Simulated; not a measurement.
# Infrared lines of MgS

Niningerite (MgS) in the cubic space group Fm3̄m, a = 5.132 Å. The modes were computed with LDA by linear response. Each line is drawn with a width of 6 cm⁻¹, chosen for the plot; the lines are those of transverse modes, and the longitudinal ones of polar modes lie higher.

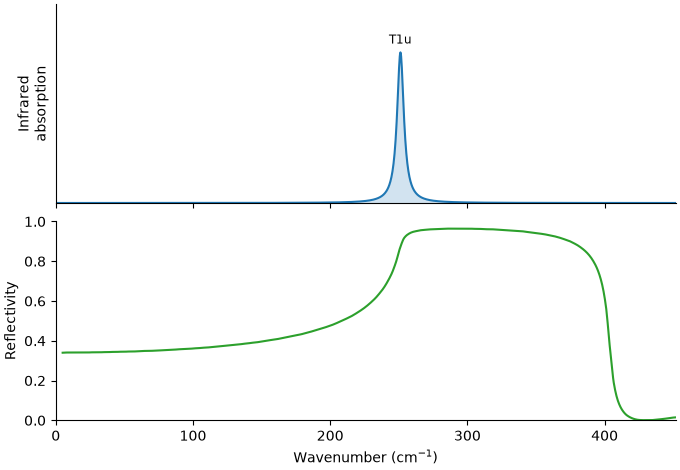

With two atoms in the primitive cell there are 3 optical modes. The two transverse ones lie at 251.2 cm⁻¹; the longitudinal one is lifted by its electric field. The crystal has a centre of inversion, so no mode shows in both spectra. The vibrations raise the dielectric constant from 5.60 (electrons alone) to 14.45. By the Lyddane–Sachs–Teller relation the longitudinal partner of the single infrared mode then lies at 404 cm⁻¹. More than 80 % of the light is reflected from about 250 to 390 cm⁻¹: the reststrahlen band. The reflectivity treats each mode as an oscillator whose damping is assumed to be 2 % of its frequency.

Run time: 2 min on 2 threads of Intel Xeon Platinum 8488C (Sapphire Rapids), shared host (DFPT phonons and Raman tensors, LDA, MgS, 2 atoms, k-mesh 8×8×8, cutoff 1142.9 eV).
